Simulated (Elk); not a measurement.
# Collinear magnetic orders of BaCoSO with Elk

Does BaCoSO prefer parallel or opposed moments, or none?

Method: PBE with U = 3.50 eV on Co d; all-electron APW+lo, Dirac cores, scalar-relativistic bands, in Elk 11.2.3 (patched build).

**What experiment says.**

“Magnetic and Electronic Properties of Single-Crystalline BaCoSO” (2019, arxiv:1911.03076) quotes from earlier work for BaCoSO, orthorhombic, BaZnSO type (powder from earlier work): moment (Co ordered moment, earlier neutron powder diffraction) 2.75 ± 0.02 μB [Literature value quoted for comparison; measurement temperature not stated; this work's …].

## 1. The starting structure

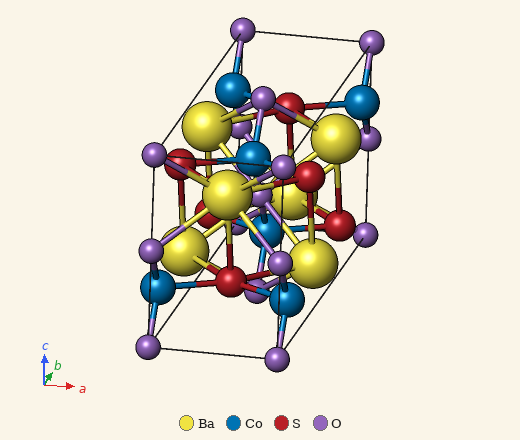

The cell as given, slightly off an axis (barium yellow, cobalt blue, sulfur red, oxygen purple). This picture shows the conventional cell, with its axes. Some periodic images of atoms are drawn too.

Coordinates:

```cif
data_structure
_symmetry_space_group_name_H-M 'Cmcm'
_symmetry_Int_Tables_number 63
_cell_length_a 4.0354
_cell_length_b 12.9138
_cell_length_c 6.1795
_cell_angle_alpha 90.000
_cell_angle_beta 90.000
_cell_angle_gamma 90.000
_cell_volume 322.03
loop_
_atom_site_label
_atom_site_type_symbol
_atom_site_symmetry_multiplicity
_atom_site_Wyckoff_symbol
_atom_site_fract_x
_atom_site_fract_y
_atom_site_fract_z
_atom_site_occupancy
Ba1 Ba 4 c 0.50000 0.88638 0.25000 1
Co1 Co 4 c 0.50000 0.59436 0.25000 1
S1 S 4 c 0.00000 0.69043 0.25000 1
O1 O 4 a 0.00000 0.00000 0.50000 1
```

The cell comes from a database of computed structures and need not be the stable phase.

## 2. Run 1 (ferro ++)

The parallel start comes first: it fits the smallest cell, keeps the most symmetry and shows whether parallel moments form. A Hubbard U of customary size acts on the open shell; it was not fitted to this crystal.

The last three numbers of an atom's line are a seed field in its sphere. It points against the wanted moment and shrinks by the factor reducebf each loop.

The input, elk.in:

```
tasks
  0
  33
  73

xctype
  20

rgkmax
  7.0

nempty
  8

swidth
  0.001837

reducebf
  0.6

epsengy
  1e-05

maxscl
  100

lmaxi
  3

spinpol
  .true.

sppath
  './'

avec
  3.81291929892 -12.20176694492 0.00000000000
  3.81291929892 12.20176694492 0.00000000000
  0.00000000000 0.00000000000 11.67764573507

atoms
  4
  'Ba.in'
  2
  0.6136220000 0.3863780000 0.2500000000   0.000000 0.000000 0.000000
  0.3863780000 0.6136220000 0.7500000000   0.000000 0.000000 0.000000
  'Co.in'
  2
  0.9056390000 0.0943610000 0.2500000000   0.000000 0.000000 -0.300000
  0.0943610000 0.9056390000 0.7500000000   0.000000 0.000000 -0.300000
  'S.in'
  2
  0.3095670000 0.6904330000 0.2500000000   0.000000 0.000000 0.000000
  0.6904330000 0.3095670000 0.7500000000   0.000000 0.000000 0.000000
  'O.in'
  2
  0.0000000000 0.0000000000 0.5000000000   0.000000 0.000000 0.000000
  0.0000000000 0.0000000000 0.0000000000   0.000000 0.000000 0.000000

ngridk
  6 6 4

dft+u
  1 1
  2 2 0.128623 0.000000

plot3d
  0 0 0
  1 0 0
  0 1 0
  0 0 1
  34 34 31
```

Run with:

```bash
> OMP_NUM_THREADS=8 elk
```

Numbers of over 12 decimals in the logs are rounded to 6 here.

The log of the run:

```text
Warning(init1): few empty states an atom for a second variation :    8.000000000
 they are its basis, with spin, DFT+U, afieldc (12 by default), in Hartree-Fock and RDMFT; 30 and more for pressures
Warning(gndstate): core states of species 2 leak from the muffin-tin :   0.2172188727E-02
Warning(gndstate): forces or DFT+U at lmaxo under 8 : 6
  [figures from our tests cut]: type lmaxo 8 and lmaxapw 10

--- INFO.OUT ---
┌─────────────────────────┐
│ Elk code version 11.2.3 │
└─────────────────────────┘

All units are atomic (Hartree, Bohr, etc.)

┌─────────────────────────────────────────────────┐
│ Ground-state run starting from atomic densities │
└─────────────────────────────────────────────────┘

Lattice vectors :
   3.812919299      -12.20176694       0.000000000
   3.812919299       12.20176694       0.000000000
   0.000000000       0.000000000       11.67764574

Reciprocal lattice vectors :
  0.8239336863     -0.2574703047       0.000000000
  0.8239336863      0.2574703047      -0.000000000
  -0.000000000       0.000000000      0.5380523994

Unit cell volume      :    1086.589817
Brillouin zone volume :   0.2282832119

Muffin-tin inner radius fraction :   0.1000000000E-01

Nuclei treated as point charges

Species : 1 (Ba)
 parameters loaded from : Ba.in
 name : barium
 nuclear charge    :   -56.00000000
 electronic charge :    56.00000000
 atomic mass :    250331.8071
 muffin-tin radius :    2.800000000
 number of radial points in muffin-tin :   1393
 inner part over the whole radius :   0.9950032293E-02
 number on inner part of muffin-tin    :    996
 approximate nuclear radius :   0.9171481901E-04
 number of mesh points to nuclear radius :    504
 atomic positions (lattice), magnetic fields (Cartesian) :
  1 :   0.11362200  0.38637800  0.25000000    0.00000000  0.00000000  0.00000000
  2 :  -0.11362200 -0.38637800 -0.25000000    0.00000000  0.00000000  0.00000000

Species : 2 (Co)
 parameters loaded from : Co.in
 name : cobalt
 nuclear charge    :   -27.00000000
 electronic charge :    27.00000000
 atomic mass :    107428.6517
 muffin-tin radius :    2.096158236
 number of radial points in muffin-tin :    993
 inner part over the whole radius :   0.9927323914E-02
 number on inner part of muffin-tin    :    698
 approximate nuclear radius :   0.7243775530E-04
 number of mesh points to nuclear radius :    336
 atomic positions (lattice), magnetic fields (Cartesian) :
  1 :   0.40563900  0.09436100  0.25000000    0.00000000  0.00000000 -0.30000000
  2 :  -0.40563900 -0.09436100 -0.25000000    0.00000000  0.00000000 -0.30000000

Species : 3 (S)
 parameters loaded from : S.in
 name : sulphur
 nuclear charge    :   -16.00000000
 electronic charge :    16.00000000
 atomic mass :    58450.91931
 muffin-tin radius :    2.200000000
 number of radial points in muffin-tin :    793
 inner part over the whole radius :   0.9890556315E-02
 number on inner part of muffin-tin    :    554
 approximate nuclear radius :   0.6195814986E-04
 number of mesh points to nuclear radius :    251
 atomic positions (lattice), magnetic fields (Cartesian) :
  1 :  -0.19043300 -0.30956700  0.25000000    0.00000000  0.00000000  0.00000000
  2 :   0.19043300  0.30956700 -0.25000000    0.00000000  0.00000000  0.00000000

Species : 4 (O)
 parameters loaded from : O.in
 name : oxygen
 nuclear charge    :   -8.000000000
 electronic charge :    8.000000000
 atomic mass :    29165.12205
 muffin-tin radius :    1.572118677
 number of radial points in muffin-tin :    593
 inner part over the whole radius :   0.9888259888E-02
 number on inner part of muffin-tin    :    406
 approximate nuclear radius :   0.5115538663E-04
 number of mesh points to nuclear radius :    174
 atomic positions (lattice), magnetic fields (Cartesian) :
  1 :   0.50000000  0.00000000  0.50000000    0.00000000  0.00000000  0.00000000
  2 :   0.50000000  0.00000000  0.00000000    0.00000000  0.00000000  0.00000000

Total number of atoms per unit cell :    8
Total muffin-tin volume :    382.8206370
 ratio of muffin-tin to unit cell volume :   0.3523138456

Spin treatment :
 spin-polarised
 global magnetic field (Cartesian) :    0.000000000       0.000000000       0.000000000
 collinear magnetisation in z-direction

Number of Bravais lattice symmetries :    8
Number of crystal symmetries         :    8
Crystal has inversion symmetry
Real symmetric eigensolver will be used

k-point grid :      6     6     4
k-point offset :    0.000000000       0.000000000       0.000000000
k-point set is reduced with full crystal symmetry group
Total number of k-points :       39

Muffin-tin radius times maximum |G+k| :    7.000000000
 using average radius
Maximum |G+k| for APW functions       :    3.230169073
Maximum (1/2)|G+k|²                   :    5.216996120
Maximum |G| for potential and density :    12.00000000
Constant for pseudocharge density :    8
 order of it for each species :   15  15  15  15
 order of it for pair densities of each species (exact exchange by exxq0 0: 15) :   15   9  10   4
Radial integration step length :    1

G-vector grid sizes :     49    49    45
Number of G-vectors :    31721

Maximum angular momentum used for
 APW functions            :    8
 outer part of muffin-tin :    6
 inner part of muffin-tin :    3

Total nuclear charge    :   -214.0000000
Total core charge       :    120.0000000
Total valence charge    :    94.00000000
Total excess charge     :    0.000000000
Total electronic charge :    214.0000000

Effective Wigner radius, rₛ :    1.066238637

Number of empty states         :     64
Total number of valence states :    224
Total number of core states    :    120

Third-order local-orbitals added for an l without core states : T
Total number of local-orbitals :    106

Exchange-correlation functional :     20     0     0
 Perdew-Burke-Ernzerhof, Phys. Rev. Lett. 77, 3865 (1996)
 gradient requirement :    1
 generalised gradient approximation (GGA)

DFT+U calculation
 fully localised limit (FLL)
 see Phys. Rev. B 52, R5467 (1995)
 species : 2 (Co), l = 2, U =   0.12862300, J =   0.00000000

Smearing type :    3
 Fermi-Dirac
Smearing width :   0.1837000000E-02
Effective electronic temperature (K) :    580.0787206

Mixing type :    3
 Broyden mixing, J. Phys. A: Math. Gen. 17, L317 (1984)

Kohn-Sham potential initialised from atomic data

┌──────────────────────────────┐
│ Self-consistent loop started │
└──────────────────────────────┘

┌─────────────────┐
│ Loop number : 1 │
└─────────────────┘

Energies :
 Fermi                       :     0.91078597179710E-01
 sum of occupied eigenvalues :     -12176.003897513
 electron kinetic            :      21156.730741767
 core electron kinetic       :      20297.997705944
[...]
Estimated indirect band gap :   0.1187471733E-02
 from k-point 5 to k-point 10
Estimated direct band gap   :   0.6333012342E-02
 at k-point 18

Charges :
 core                        :    120.0000000
 valence                     :    94.00000000
 interstitial                :    12.42581463
 muffin-tins (core leakage)
  species : 1 (Ba)
   atom 1                    :    53.53484402     (  0.5117927273E-05)
   atom 2                    :    53.53484402     (  0.5117927273E-05)
  species : 2 (Co)
   atom 1                    :    25.17054131     (  0.2194580875E-02)
   atom 2                    :    25.17054131     (  0.2194580875E-02)
  species : 3 (S)
   atom 1                    :    14.58447538     (  0.6969631243E-04)
   atom 2                    :    14.58447538     (  0.6969631243E-04)
  species : 4 (O)
   atom 1                    :    7.497231972     ( -0.1177350626E-06)
   atom 2                    :    7.497231972     ( -0.1177350626E-06)
 total in muffin-tins        :    201.5741854
 total calculated charge     :    213.9946326
 total charge                :    214.0000000
 error                       :   0.5367362373E-02

Moments :
 interstitial                :   0.3170478705
 muffin-tins
  species : 1 (Ba)
   atom 1                    :   0.3746572227E-02
   atom 2                    :   0.3746572227E-02
  species : 2 (Co)
   atom 1                    :    2.602285928
   atom 2                    :    2.602285928
  species : 3 (S)
   atom 1                    :   0.1367973951
   atom 2                    :   0.1367973951
  species : 4 (O)
   atom 1                    :   0.9858438977E-01
   atom 2                    :   0.9858438977E-01
 total in muffin-tins        :    5.682828571
 total moment                :    5.999876442

RMS change in Kohn-Sham potential (target) :    2.821905567     (  0.1000000000E-05)
Absolute change in total energy (target)   :    10.20419164     (  0.1000000000E-04)

[... loops 3 to 27 left out ...]

┌──────────────────┐
│ Loop number : 28 │
└──────────────────┘

Energies :
 Fermi                       :     0.237395
 sum of occupied eigenvalues :     -12148.950540307
 electron kinetic            :      21156.176701420
 core electron kinetic       :      20296.870994034
 Coulomb                     :     -40586.950038631
 Coulomb potential           :     -32543.482802599
 nuclear-nuclear             :     -1974.6926597214
 electron-nuclear            :     -44716.129110536
 Hartree                     :      6103.8717316263
 Madelung                    :     -24315.208637331
 xc potential                :     -761.28594810250
 xc effective B-field        :    -0.358491
 external B-field            :      0.000000
 exchange                    :     -574.25178619280
 correlation                 :     -10.414832042610
 DFT+U                       :     0.767419
 electron entropic           :    -0.45037829963186E-08
 total energy                :     -20014.672536086
 (external B-field energy excluded from total)

Density of states at Fermi energy :   0.8768025210E-04
 (states/Hartree/unit cell)

Estimated indirect band gap :   0.4773358049E-01
 from k-point 1 to k-point 4
Estimated direct band gap   :   0.5248900014E-01
 at k-point 4

Charges :
 core                        :    120.0000000
 valence                     :    94.00000000
 interstitial                :    12.98386656
 muffin-tins (core leakage)
  species : 1 (Ba)
   atom 1                    :    53.67960568     (  0.5046511333E-05)
   atom 2                    :    53.67960568     (  0.5046511333E-05)
  species : 2 (Co)
   atom 1                    :    25.25119423     (  0.2172188905E-02)
   atom 2                    :    25.25119423     (  0.2172188905E-02)
  species : 3 (S)
   atom 1                    :    14.58039893     (  0.7039660291E-04)
   atom 2                    :    14.58039893     (  0.7039660291E-04)
  species : 4 (O)
   atom 1                    :    6.996867885     ( -0.1146106943E-06)
   atom 2                    :    6.996867885     ( -0.1146106943E-06)
 total in muffin-tins        :    201.0161334
 total calculated charge     :    213.9946691
 total charge                :    214.0000000
 error                       :   0.5330867234E-02

Moments :
 interstitial                :   0.4481622797
 muffin-tins
  species : 1 (Ba)
   atom 1                    :   0.5711806470E-02
   atom 2                    :   0.5711806470E-02
  species : 2 (Co)
   atom 1                    :    2.553420300
   atom 2                    :    2.553420300
  species : 3 (S)
   atom 1                    :   0.7844736668E-01
   atom 2                    :   0.7844736668E-01
  species : 4 (O)
   atom 1                    :   0.1382904027
   atom 2                    :   0.1382904027
 total in muffin-tins        :    5.551739752
 total moment                :    5.999902032

RMS change in Kohn-Sham potential (target) :   0.3823880819E-06 (  0.1000000000E-05)
Absolute change in total energy (target)   :   0.4825851647E-06 (  0.1000000000E-04)

Convergence targets achieved

┌──────────────────┐
│ Loop number : 29 │
└──────────────────┘

Energies :
 Fermi                       :     0.237395
 sum of occupied eigenvalues :     -12148.950552892
 electron kinetic            :      21156.176713539
 core electron kinetic       :      20296.870996319
 Coulomb                     :     -40586.950047576
 Coulomb potential           :     -32543.482800118
 nuclear-nuclear             :     -1974.6926597214
 electron-nuclear            :     -44716.129130684
 Hartree                     :      6103.8717428303
 Madelung                    :     -24315.208647516
 xc potential                :     -761.28597502559
 xc effective B-field        :    -0.358491
 external B-field            :      0.000000
 exchange                    :     -574.25178692766
 correlation                 :     -10.414832056831
 DFT+U                       :     0.767419
 electron entropic           :    -0.45032962160721E-08
 total energy                :     -20014.672533658
 (external B-field energy excluded from total)

Density of states at Fermi energy :   0.8766961234E-04
 (states/Hartree/unit cell)

Estimated indirect band gap :   0.4773417348E-01
 from k-point 1 to k-point 4
Estimated direct band gap   :   0.5248942545E-01
 at k-point 4

Charges :
 core                        :    120.0000000
 valence                     :    94.00000000
 interstitial                :    12.98386666
 muffin-tins (core leakage)
  species : 1 (Ba)
   atom 1                    :    53.67960565     (  0.5046512797E-05)
   atom 2                    :    53.67960565     (  0.5046512797E-05)
  species : 2 (Co)
   atom 1                    :    25.25119442     (  0.2172188727E-02)
   atom 2                    :    25.25119442     (  0.2172188727E-02)
  species : 3 (S)
   atom 1                    :    14.58039838     (  0.7039659974E-04)
   atom 2                    :    14.58039838     (  0.7039659974E-04)
  species : 4 (O)
   atom 1                    :    6.996868213     ( -0.1146107094E-06)
   atom 2                    :    6.996868213     ( -0.1146107094E-06)
 total in muffin-tins        :    201.0161333
 total calculated charge     :    213.9946691
 total charge                :    214.0000000
 error                       :   0.5330868477E-02

Moments :
 interstitial                :   0.4481614544
 muffin-tins
  species : 1 (Ba)
   atom 1                    :   0.5711774603E-02
   atom 2                    :   0.5711774603E-02
  species : 2 (Co)
   atom 1                    :    2.553420482
   atom 2                    :    2.553420482
  species : 3 (S)
   atom 1                    :   0.7844712084E-01
   atom 2                    :   0.7844712084E-01
  species : 4 (O)
   atom 1                    :   0.1382909117
   atom 2                    :   0.1382909117
 total in muffin-tins        :    5.551740578
 total moment                :    5.999902033

┌──────────────────────────────┐
│ Self-consistent loop stopped │
└──────────────────────────────┘

Warning : core states of species 2 leak from the muffin-tin :   0.2172188727E-02

Warning : forces or DFT+U at lmaxo under 8 : 6

Wrote STATE.OUT
```

It took 11 min on 8 threads of Arm Neoverse V2, shared host; peak memory 1.4 GiB.

Spin moment in the muffin-tin sphere by atom:

```csv
atom,spin moment in the muffin-tin sphere (μB)
Ba1,0.01
Ba2,0.01
Co3,2.55
Co4,2.55
S5,0.08
S6,0.08
O7,0.14
O8,0.14
```

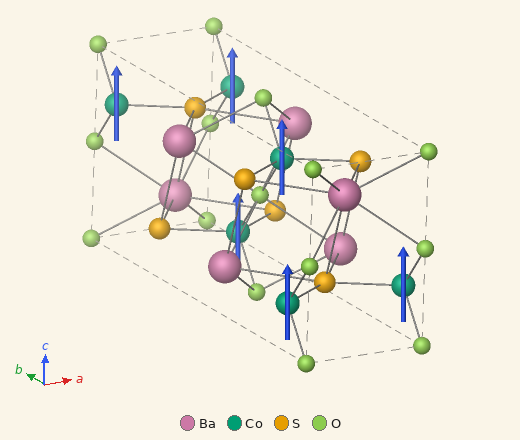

Spin moment in the muffin-tin sphere as arrows, the longest 2.55 μB. Up and down stand for the sign. Arrows give size and sign along the axis of quantisation, drawn up and down the page. Some periodic images of atoms are drawn too.

Read from the output:

```yaml
density_of_states_at_the_fermi_level: 3.22e-6 states/eV/cell
moment_between_the_spheres: 0.4482 μB
magnetization: 6.000 μB
final_state: ferromagnetic
```

After 29 cycles the largest moment stands at 2.55 μB.

[end of part 1 of 2]

[Logs and program files are shortened in this print: banners, set-up blocks, solver, clock and traceback lines can be left out without a mark of their own.]

[Logs are printed without paths, hosts, clocks, repeated set-up lines and the standing remarks that a program may print on its own settings, such as how far it seeks lower states.]

[Hosts, paths, dates, database ids (printed as entryN), source tags and the programs' standing remarks are cut or masked in the printed files.]

[Where a cell is said to come from a database of computed structures, the database is the Materials Project.]
